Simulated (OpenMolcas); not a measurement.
# SiO: geometry relaxation (part 1 of 4)

- system: SiO, SMILES O=[Si]
- method: PBE0/def2-SVP, RKS (OpenMolcas 26.06)

The geometry comes from this level: PBE0-D4/def2-TZVP.

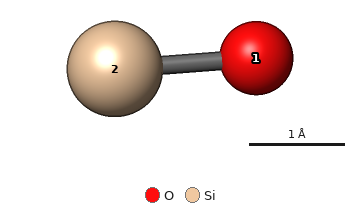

The input geometry (ball-and-stick view, seen at a tilt; atoms are numbered from 1 in the order of the input). Bond lengths as drawn: O–Si 1.51 Å.

The input:
```
&GATEWAY
  BasLib
  $CurrDir
  Coord
  2
  angstrom
  O       -0.640700       0.231500      -0.324000
  Si       0.640700      -0.231500       0.324000
  Basis
  def2-SVP
  Group
  NoSym
>>> EXPORT MOLCAS_MAXITER=50
>>> Do While

&SEWARD

&SCF
  KSDFT
  PBE0
  PrOrbitals
  0

&SLAPAF
>>> EndDo
>>> COPY $Project.Opt.xyz $CurrDir/final.xyz
>>> COPY $Project.slapaf.h5 $CurrDir/final.slapaf.h5

&MCKINLEY
```

Hardware: 1 thread of Intel Xeon @ 2.50GHz (Skylake/Cascade Lake), 96 GiB of memory available, shared host.

Command:
```bash
export MOLCAS_MEM=1860
pymolcas run.input > run.log
```

What the program printed:
```
--- Start Module: gateway ---

                                              &GATEWAY

                       available to each process: 1.9 GB of memory, 1 thread

 Basis Set     1 Label: O.DEF2-SVP
 Basis set is read from library:.
 basistype.tbl is not found

 Basis Set     2 Label: SI.DEF2-SVP
 Basis set is read from library:.
 basistype.tbl is not found

++    Symmetry information:
      ---------------------

                    Character Table for C1

                             E
                    a        1  x, y, xy, Rz, z, xz, Ry, yz, Rx, I
--

++    Basis set information:
      ----------------------

      Basis set label: O.DEF2-SVP.........

      Electronic valence basis set:
      ------------------
      Associated Effective Charge   8.000000 au
      Associated Actual Charge      8.000000 au
      Nuclear Model: Point charge

      Shell  nPrim  nBasis  Cartesian Spherical Contaminant
         s       7       3        X
         p       4       2        X
         d       1       1                 X

      Basis set label: SI.DEF2-SVP.........

      Electronic valence basis set:
      ------------------
      Associated Effective Charge  14.000000 au
      Associated Actual Charge     14.000000 au
      Nuclear Model: Point charge

      Shell  nPrim  nBasis  Cartesian Spherical Contaminant
         s      10       4        X
         p       7       3        X
         d       1       1                 X
--

++    Molecular structure info:
      -------------------------

                    ************************************************
                    **** Cartesian Coordinates / bohr, angstrom ****
                    ************************************************

     Center  Label                x              y              z                     x              y              z
        1      O1              -1.210748       0.437472      -0.612271             -0.640700       0.231500      -0.324000
        2      SI2              1.210748      -0.437472       0.612271              0.640700      -0.231500       0.324000
--

            Nuclear Potential Energy             39.28333234 au

--- Stop Module: gateway /rc=_RC_ALL_IS_WELL_ ---

>>> EXPORT MOLCAS_MAXITER = 50

--- Start Module: seward ---

                                              &SEWARD

                       available to each process: 1.9 GB of memory, 1 thread

               SEWARD will generate:
                  Multipole Moment integrals up to order  2
                  Kinetic Energy integrals
                  Nuclear Attraction integrals (point charge)
                  One-Electron Hamiltonian integrals
                  Velocity integrals
                  Orbital angular momentum around (  0.3299  -0.1192   0.1668 )
                  Velocity quadrupole around (  0.3299  -0.1192   0.1668 )
                  Two-Electron Repulsion integrals

                   Integrals are discarded if absolute value <: 1.00E-14
                   Integral cutoff threshold is set to       <: 1.00E-16

            Nuclear Potential Energy             39.28333234 au

      Basis set specifications :
      Symmetry species         a
      Basis functions           32

--- Stop Module: seward /rc=_RC_ALL_IS_WELL_ ---

--- Start Module: scf ---

                                                &SCF

                       available to each process: 1.9 GB of memory, 1 thread

 ###############################################################################
 ###     Minimized-density-differences option turned off!                    ###
 ###############################################################################
++    Input section:
      --------------

      Header of the integral files:

      Cartesian coordinates in angstrom:
      -----------------------------------------------------
      No.  Label        X            Y            Z
      -----------------------------------------------------
       1   O1        -0.64070000   0.23150000  -0.32400000
       2   SI2        0.64070000  -0.23150000   0.32400000
      -----------------------------------------------------
      Nuclear repulsion energy =   39.28333234
--

++    Orbital specifications:
      -----------------------

      Symmetry species               1
                                     a
      Frozen orbitals                0
      Occupied orbitals             11
      Secondary orbitals            21
      Deleted orbitals               0
      Total number of orbitals      32
      Number of basis functions     32
--

      Molecular charge                           0.000

      Numerical integration parameters
      --------------------------------
      Radial quadrature type:                         MHL
      Size of radial grid:                            75
      Lebedev angular grid:                           29
      Angular grid pruned with the crowding factor:  3.00E+00
                                 and fading factor:  6.00E+00
      Screening threshold for integral computation:   1.00E-11
      Radial quadrature accuracy:                     1.00E-25
      Maximum batch size:                             128
      AO values are stored on disk
      The same grid will be used for all iterations.

      DFT functional specifications
      -----------------------------
      Using Libxc version: 6.2.2
      Please cite the following reference:
      S. Lehtola, C. Steigemann, M. J.T. Oliveira, and M. A.L. Marques.,  SoftwareX 7, 1–5 (2018) doi:10.1016/j.softx.2017.11.002

      * PBEH (PBE0)

++    Optimization specifications:
      ----------------------------

      SCF Algorithm: Conventional
      D(i)-D(i-1) density differences are used
      Number of density matrices in core                 5
      Maximum number of NDDO SCF iterations            400
      Maximum number of HF SCF iterations              400
      Threshold for SCF energy change             1.00E-09
      Threshold for density matrix                1.00E-04
      Threshold for Fock matrix                   1.50E-04
      Threshold for linear dependence             1.00E-09
      Threshold at which DIIS is turned on        1.50E-01
      Maximum depth in the DIIS procedure                5
      Maximum depth in the BFGS Hessian update          30
      Threshold at which QNR/C2DIIS is turned on  7.50E-02
      Threshold for Norm(delta) (QNR/C2DIIS)      1.00E-03
      All orbitals punched on: SCFORB
--

      Input vectors read from INPORB
      Orbital file label: *Guess orbitals

++ Convergence information
                                   PBE0       iterations: Energy and convergence statistics

Iter     Tot. PBE0       One-elec.       Two-elec.     Energy      Max Dij or  Max Fij      DNorm      TNorm      AccCon     Time
         Energy          Energy          Energy        Change      Delta Norm                                                in Sec.
   1  -364.070371377  -606.463734140   203.110030421   0.00E+00    9.23E-01*   1.91E-01*    6.71E+00   8.84E+01   None         0.
   2  -362.298800866  -597.681743760   196.099610553   1.77E+00*   2.85E-01*   9.13E-02*    3.98E+00   8.61E+01   EDIIS        0.
   3  -364.254550447  -603.642125517   200.104242728  -1.96E+00*   1.85E-01*   5.94E-02*    1.64E+00   8.76E+01   EDIIS        0.
   4  -364.284774016  -606.518275802   202.950169444  -3.02E-02*   4.67E-02*   3.46E-02*    7.02E-01   8.84E+01   EDIIS        0.
   5  -364.355615352  -604.667373881   201.028426187  -7.08E-02*   7.01E-03*   6.51E-03*    2.05E-01   8.79E+01   c2DIIS       0.
   6  -364.356986056  -605.026477917   201.386159519  -1.37E-03*   7.38E-03*   2.60E-03*    7.23E-02   8.80E+01   QNRc2DIIS    0.
   7  -364.356976062  -605.006434490   201.366126085   9.99E-06*   5.55E-03*   2.18E-03*    3.95E-02   8.80E+01   QNRc2DIIS    0.
   8  -364.357011684  -604.949910073   201.309566047  -3.56E-05*   2.36E-03*   1.50E-03*    1.61E-02   8.79E+01   QNRc2DIIS    0.
   9  -364.357027518  -604.990730411   201.350370552  -1.58E-05*   2.15E-05    7.22E-06     1.09E-02   8.80E+01   QNRc2DIIS    0.
  10  -364.357027518  -604.990395522   201.350035661  -7.14E-10    4.14E-06    1.47E-06     1.51E-04   8.80E+01   QNRc2DIIS    0.

       Convergence after  10 Iterations
--

 *****************************************************************************************************************************
 *                                             SCF/KS-DFT Program, Final results                                             *
 *                                                       Final Results                                                       *
 *****************************************************************************************************************************

::    Total KS-DFT energy                            -364.3570275185
      One-electron energy                            -604.9903955215
      Two-electron energy                             201.3500356612
      Nuclear repulsion energy                         39.2833323419
      Kinetic energy (interpolated)                   363.3652583970
      Virial theorem                                    1.0027294000
      Total spin, S(S+1)                                0.0000000000
      Total spin, S                                     0.0000000000
      Max non-diagonal density matrix element           0.0000062904
      Max non-diagonal Fock matrix element              0.0000005960

      No orbitals printed

++    Molecular charges:
      ------------------

      Mulliken charges per centre
      ---------------------------

                O1      SI2
      Total    8.3960 13.6040

      N-E     -0.3960  0.3960

      Total electronic charge=   22.000000

      Total            charge=   -0.000000
--

++    Molecular properties:
      ---------------------

      Charge (e):
                      =   -0.0000
      Dipole Moment (debye):
      Origin of the operator (angstrom)=    0.1746   -0.0631    0.0883
                   X=  2.2523E+00               Y= -8.1381E-01               Z=  1.1390E+00           Total=  2.6519E+00
      Quadrupole Moment (debye*angstrom):
      Origin of the operator (angstrom)=    0.1746   -0.0631    0.0883
                  XX= -1.9154E+01              XY=  1.0671E+00              XZ= -1.4935E+00              YY= -1.6587E+01
                  YZ=  5.3964E-01              ZZ= -1.6956E+01
      In traceless form (debye*angstrom)
                  XX= -2.3830E+00              XY=  1.6007E+00              XZ= -2.2403E+00              YY=  1.4687E+00
                  YZ=  8.0946E-01              ZZ=  9.1421E-01
--

--- Stop Module: scf /rc=_RC_ALL_IS_WELL_ ---
--- Module scf spent 1 second ---

--- Start Module: slapaf ---

                                              &SLAPAF

                       available to each process: 1.9 GB of memory, 1 thread

--- Stop Module: slapaf /rc=_RC_INVOKED_OTHER_MODULE_ ---

--- Start Module: alaska ---

                                              &ALASKA

                       available to each process: 1.9 GB of memory, 1 thread

                     Threshold for contributions to the gradient: 1.000E-07

                    ********************************************
                    * Symmetry Adapted Cartesian Displacements *
                    ********************************************

           Irreducible representation : a
           Basis function(s) of irrep: x, y, xy, Rz, z, xz, Ry, yz, Rx, I

 Basis Label        Type   Center Phase
   1   O1           x         1     1
   2   O1           y         1     1
   3   O1           z         1     1
   4   SI2          x         2     1
   5   SI2          y         2     1
   6   SI2          z         2     1

                     No automatic utilization of translational and rotational invariance of the energy is employed.

 Rotational correction to the DFT gradient is turned off due to close-to-degeneracy problems!

 DFT contribution computed for a moving grid.

 Conventional ERI gradients!

 **************************************************
 *              Molecular gradients               *
 **************************************************

  Irreducible representation: a
 ------------------------------------------------------------------------------------------
                              X                       Y                       Z
 ------------------------------------------------------------------------------------------
  O1                1.48700437094416E-02   -5.37289701690380E-03    7.51973491790991E-03
  SI2              -1.48700437094451E-02    5.37289701690380E-03   -7.51973491790991E-03
 ------------------------------------------------------------------------------------------

--- Stop Module: alaska /rc=_RC_ALL_IS_WELL_ ---

--- Start Module: slapaf ---

                                              &SLAPAF

                       available to each process: 1.9 GB of memory, 1 thread

++       Slapaf input parameters:
         ------------------------

 Maximum number of iterations:                50
 Convergence test a la Schlegel.
 Convergence criterion on gradient/para.<=: 3.0E-04
 Convergence criterion on step/parameter<=: 3.0E-04
 Convergence criterion on energy change <=: 0.0E+00
 Parameters for step-restricted optimization
 Maximum step length (initial seed):       3.00E-01

 -RFO activated with parameters:
   Maximum number of data points used in RFO:      5
 Line search is performed

 -Optimization for minimum.
  Optimization method: RS-RFO.

 -Initial Hessian guessed by Hessian Model Function (HMF).
  HMF augmented with weak interactions.

 -Hessian update method: Broyden-Fletcher-Goldfarb-Shanno
  Maximum number of points in Hessian update:  5

 -Relaxation will be done on non-redundant internal coordinates, based on
  force constant weighted redundant internal coordinates.

--

 ******************************************
 * Statistics of the internal coordinates *
 ******************************************
 Translations and Rotations:         0
 Bonds                     :         1
 Angles                    :         0
 Torsions                  :         0
 Out-of-plane angles       :         0

**********************************************************************************************************************
*                                    Energy Statistics for Geometry Optimization                                     *
**********************************************************************************************************************
                       Energy     Grad      Grad              Step                 Estimated   Geom       Hessian
Iter      Energy       Change     Norm      Max    Element    Max     Element     Final Energy Update Update   Index
  1   -364.35702752  0.00000000 0.024760  0.017508 nrc001   0.018237  nrc001     -364.35718717 RS-RFO  None      0
```

Time and hardware: the OpenMolcas run behind this (2 atoms in its input) took 17 s (wall time) on one thread of Intel Xeon Platinum 8259CL (Skylake/Cascade Lake). The machine was shared with other jobs.
